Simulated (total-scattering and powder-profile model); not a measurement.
# CaZn: how vibrations blur the distances

CaZn (space group Cmcm, No. 63), with a = 4.203 Å, b = 11.201 Å and c = 4.450 Å (computed by DFT). G(r) was computed for neutrons from the same positions with three strengths of thermal motion, and cut at Q = 30 Å⁻¹.

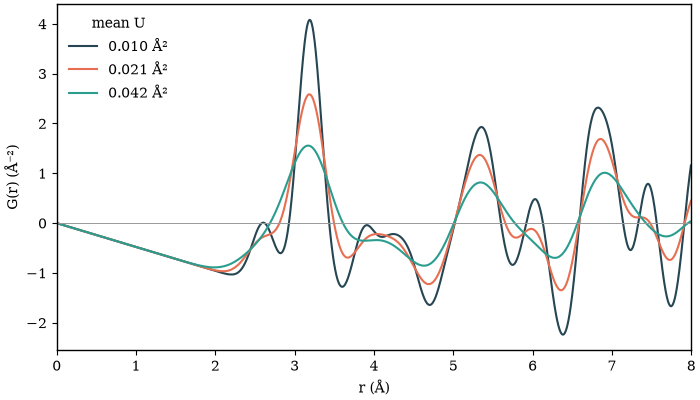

The highest peak shown, at 3.19 Å, sinks from 4.1 to 1.6 Å⁻² as the mean square displacement of the atoms (along one direction) goes from 0.010 to 0.042 Å². A pair's distance spreads by the displacements of both atoms, so its peak has the variance Uᵢ + Uⱼ; the number of pairs, and with it the area, stays. In this model the atoms move independently. Real neighbours move partly together, which keeps the first peaks sharper. The run says nothing on whether this crystal structure is the stable one.
